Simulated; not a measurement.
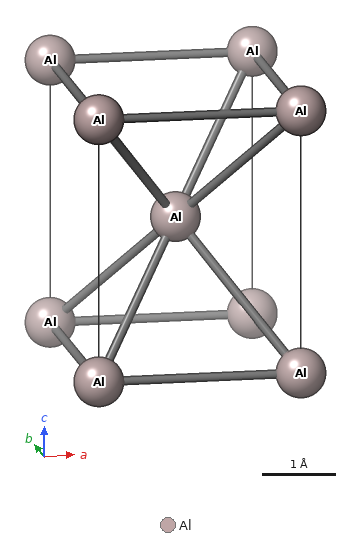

*The input geometry (ball-and-stick view of the reduced cell, seen slightly off an axis).*

# Single-point calculation of Al

System: Al (2 atoms in the cell).
Method: DFT, r2SCAN, paw_fr, spin-orbit coupling.

The structure derives from a Materials Project entry.

Input
```yaml
crystal:
  lattice:
    - [3.8101767369, 0.0, -0.0015066218]
    - [0.0, 3.8101770348, 0.0]
    - [-1.9059233496, 0.0, 2.0978312635]
  atoms:
    - { symbol: Al, position: [0.0, 0.0, 0.0] }
    - { symbol: Al, position: [0.5, 0.5, 0.0] }
basis:
  ecutwfc: 500
kpoints:
  mp_grid: { grid: [9, 9, 16] }
hamiltonian:
  xc: r2scan
  pseudopotentials: { kind: paw_fr }
scf:
  occupations: { method: gaussian, width: 0.1 }
  mixing: { algorithm: msr1, beta: 0.7 }
output:
  forces: true
  eigenvalues: true
  stress: true
magnetization:
  noncollinear: true
  spin_orbit: true
```

Launch command:
```bash
dft run input.yaml --threads 8 --pin off --max-ram 20480MiB --backend cpu --events-out ev --progress --plain --runs-dir out
```

What the program printed
```
Engine: dft, x86_64-unknown-linux-gnu
Pseudopotentials: kind: paw_fr
Pseudopotential: Al, paw_fr, valence charge 3, recommended cutoff 500 eV (meta_gga), Al.paw#standard-fr
Functional definition: r2SCAN
  parameter k0 = 0.174
  parameter k1 = 0.065
  parameter a1 = 4.9479
  exchange = r2scan_x(k0 = k0, k1 = k1, a1 = a1)
  correlation = r2scan_c
non-collinear run that drives no moment, with spin-orbit: no starting moment large enough to seed its density (crystal.atoms[].spin), no starting occupations that ask for one, no magnetisation constraint and no magnetic field, so the semilocal B_xc is pinned to zero
Crystal: 2 atoms, lattice volume = 30.444 Å³
Basis set: ecut = 500 eV, 753 PW (Γ), exchange–correlation on 120×120×96 points (64 copies of the dense FFT grid, shifted against one another)
Bands: 14, of which v1, the nominal top of the filled ones, is band 6 counted from 1 (5 counted from 0)
Symmetry: 8 space group operations + 8 with time reversal
Magnetic group: BNS 12.59 (UNI 66), of the structure as read, at distance tolerance 3.1e-5 Å
k-points: 365 of 1296
Projection manifold: j_resolved (fully-relativistic pseudo-atomic orbitals)
Non-local potential: Al, projectors of the file, l = 0: 2, l = 1: 4, l = 2: 2
PAW form: soft (Blöchl's): semilocal exchange-correlation on the pseudo side does not see the compensation charge
PAW frozen core: Al, regenerated for the run's functional (the file was generated under x = pbe(κ = 0.804, μ = 0.2195149727645171), c = pbe(β = 0.06672455060314922))
PAW one-centre angular grid: Al, 302 points (default); XC on 224 Gauss nodes
Initial density: superposition of atomic densities (chi_scale 0.1, normalization cell)
Initial wavefunctions: pseudopotential atomic-orbital guess
Functional: x = r2scan, c = r2scan; τ floored in thin density (d = 2e-4 eV/Å³)
SCF iter   1: F=—  HF=-1080.419255 eV  |F-HF|=—  |Δ(HF+E_count)|=         —  Δρ=2.66e-2  dr2=2.19e-1  dr2_τ=2.88e-3  dr2_m=0.00e0 (ungated)  ethr=3.10e-3  |M|=0.00e0 ∫|m|=0.00e0 μB  |m|>n=0.0e0 m-floor=0.0e0 τ_xc=0.0e0  β_m=0.70  ⟨swp⟩=6.5  Hψ=24177  notcnv=0  defer=94
preconditioner: auto → none  [metal: Δε(μ)=0.023 eV  Ē_g=10.112 eV  σ=0.100 eV  W_gap=0.13  n_scr=2 (ndim 8)  ℏωp=16.5 eV  f_vac=0.000  D(μ)=0.48/eV (n_scr^D=2)  sad-step TF]
SCF iter   2: F=—  HF=-1080.474992 eV  |F-HF|=—  |Δ(HF+E_count)|=   5.57e-2  Δρ=1.50e-2  dr2=7.14e-2  dr2_τ=1.02e-4  dr2_m=0.00e0 (ungated)  ethr=3.10e-3  |M|=0.00e0 ∫|m|=0.00e0 μB  |m|>n=0.0e0 m-floor=0.0e0 τ_xc=0.0e0  β_m=0.85  ⟨swp⟩=2.0  Hψ=4967  notcnv=0  defer=986
SCF iter   3: F=—  HF=-1080.456276 eV  |F-HF|=—  |Δ(HF+E_count)|=   1.87e-2  Δρ=1.05e-3  dr2=3.06e-4  dr2_τ=2.74e-7  dr2_m=0.00e0 (ungated)  ethr=1.19e-3  |M|=0.00e0 ∫|m|=0.00e0 μB  |m|>n=0.0e0 m-floor=0.0e0 τ_xc=0.0e0  β_m=0.83  ⟨swp⟩=2.0  Hψ=2806  notcnv=0  defer=986
SCF iter   4: F=—  HF=-1080.456358 eV  |F-HF|=—  |Δ(HF+E_count)|=   8.21e-5  Δρ=7.57e-5  dr2=8.15e-7  dr2_τ=1.03e-8  dr2_m=0.00e0 (ungated)  ethr=5.10e-6  |M|=0.00e0 ∫|m|=0.00e0 μB  |m|>n=0.0e0 m-floor=0.0e0 τ_xc=0.0e0  β_m=0.90  ⟨swp⟩=1.2  Hψ=2219  notcnv=0  defer=986
SCF iter   5: F=—  HF=-1080.456362 eV  |F-HF|=—  |Δ(HF+E_count)|=   4.32e-6  Δρ=9.92e-6  dr2=2.92e-8  dr2_τ=2.47e-11  dr2_m=0.00e0 (ungated)  ethr=1.67e-9  |M|=0.00e0 ∫|m|=0.00e0 μB  |m|>n=0.0e0 m-floor=0.0e0 τ_xc=0.0e0  β_m=0.86  ⟨swp⟩=8.6  Hψ=14813  notcnv=0
SCF iter   6: F=-1080.456362 eV  HF=-1080.456362 eV  |F-HF|=1.68e-10  |Δ(HF+E_count)|=   6.40e-9  Δρ=2.56e-6  dr2=2.10e-9  dr2_τ=7.23e-13  dr2_m=0.00e0 (ungated)  ethr=4.87e-10  |M|=0.00e0 ∫|m|=0.00e0 μB  |m|>n=0.0e0 m-floor=0.0e0 τ_xc=0.0e0  ⟨swp⟩=1.4  Hψ=5834  notcnv=0
SCF 1 converged in 6 iterations: F = -1080.456362 eV  dr2 = 2.10e-9
  greatest PAW one-centre occupation: 0.444 electrons in one spin orbital (limit 2), on the Al atom at site 1 (counted from 0), in its partial waves of l = 0
SCF converged after 6 iterations
Magnetization: |M| = 0.0000 μB,  M = (+0.0000, +0.0000, +0.0000) μB
Absolute magnetization: 0.0000 μB (∫|m|)
  site 0: m = (+0.0000, +0.0000, +0.0000) μB, |m| = 0.0000 μB  (R = 1.11 Å)
  site 1: m = (+0.0000, +0.0000, +0.0000) μB, |m| = 0.0000 μB  (R = 1.11 Å)
Free energy (F): -1080.456362 eV
Harris-Foulkes:  -1080.456362 eV  (|F-HF|=1.68e-10)
Internal energy: -1080.453978 eV  (E = F + TS)
E sigma→0 (E₀):  -1080.455170 eV
Entropy (-TS):   -0.002385 eV (-1.192 meV/atom)
Fermi energy:    8.828435 eV
--- Per-component energies (eV) ---
  E_band       = 23.303769
  E_kinetic    = 48.510156
  E_local      = 22.865465  (includes V_loc(G=0)·N_el)
  E_nonlocal   = 19.649799
  E_hartree    = 0.269812
  E_xc         = -74.481128
  E_vxc        = -63.712396  (∫ρ·V_xc dr)
  E_paw        = -946.149202  (= ΣΔE_a)
  E_vpaw       = -7.030449  (= ΣTr[D̂ρ^β])
  E_aug_tail   = -0.000002  (compensation charges beyond the density's cutoff)
  E_vtau       = 2.481587  (kinetic-family band-sum trace: ∫τ·v_τ [+ j·A + Jᵃ·Aᵃ] dr)
  E_ewald      = -150.998846
  E_core_change = -0.120032  (= ΣΔE_core)
  E_smearing   = -0.002385  (= −TS)
  E_closure    = -0.000000  (closes the sum)
  Σ components = -1080.456362   (vs F -1080.456362, Δ=0.00e0)
--- Forces (eV/Å), atoms counted from 1 ---
  atom   1  Al    -0.00000000     0.00000000     0.00000000
  atom   2  Al    -0.00000000     0.00000000     0.00000000
  max |Σ_I F_I| component: 1.97e-31 eV/Å
--- Stress (GPa, compression-positive) ---
        8.206336       0.000000      -0.019467
        0.000000       8.398562       0.000000
       -0.019467       0.000000      -0.014655
  P = ⅓ Tr σ = 5.5301 GPa (55.301 kbar)
--- Band table (eV; the first three rows and the last of 365) ---
  k-point 0: bands = ["-3.5864", "-3.5864", "6.0370", "6.0370", "7.8359", "7.8359", "14.0200", "14.0200", "14.3381", "14.3381", "15.0479", "15.0479", "19.0023", "19.0023"]
  k-point 1: bands = ["-3.4471", "-3.4471", "6.1633", "6.1633", "7.9573", "7.9573", "12.2581", "12.2581", "14.3083", "14.3083", "16.3570", "16.3570", "19.9514", "19.9514"]
  k-point 2: bands = ["-3.0299", "-3.0299", "6.5425", "6.5425", "8.3060", "8.3060", "10.6038", "10.6038", "13.0023", "13.0023", "18.7784", "18.7784", "19.8305", "19.8305"]
  k-point 364: bands = ["1.4924", "1.4924", "2.6296", "2.6296", "5.7862", "5.7862", "6.8988", "6.8988", "16.3502", "16.3502", "17.3861", "17.3861", "20.4654", "20.4654"]
```

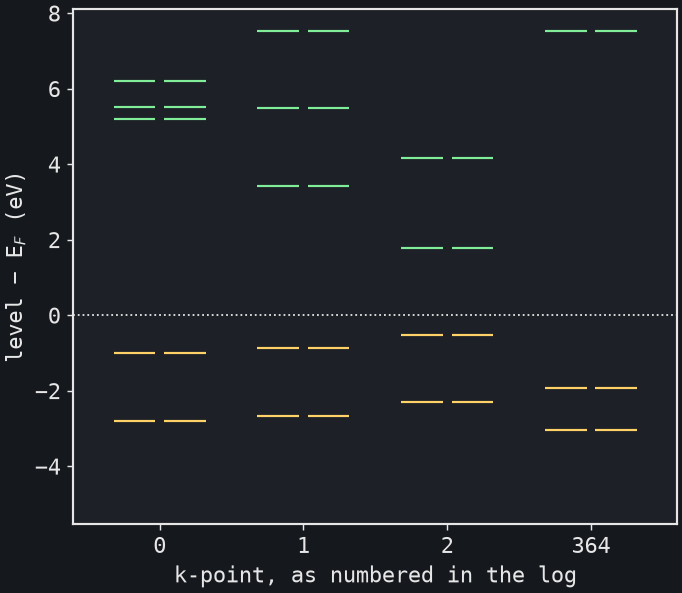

*Kohn–Sham levels near the Fermi level (dotted) at the few k-points that the log prints; levels within 0.02 eV of each other stand side by side.*

The system is metallic on the full mesh.

Summary

| quantity | value |
| --- | --- |
| outcome | converged |
| space group (tolerance 0.01 Å) | I4/mmm (139) |
| electrons treated | 6 |
| free energy | −1080.4564 eV |
| Fermi energy | 8.828 eV |
| gap on the k-point mesh | none (metallic) |
| net moment of the cell | 0.00 μB |
| integrated absolute moment | 0.00 μB |
| pressure | 5.53 GPa |
| largest force (length of the vector) | under 0.001 eV/Å |
| hardware | 8 threads of Intel Xeon @ 2.70GHz, 189 GiB of memory available, shared host |
| wall time | 9.3 s (CPU time 61 s) |
| peak memory | 0.81 GiB |

Remarks

Settings chosen away from the usual ones: scf.mixing.algorithm set to msr1; scf.mixing.beta set to 0.7; hamiltonian.pseudopotentials set to {"kind": "paw_fr"}; magnetization set to {"noncollinear": true, "spin_orbit": true}.
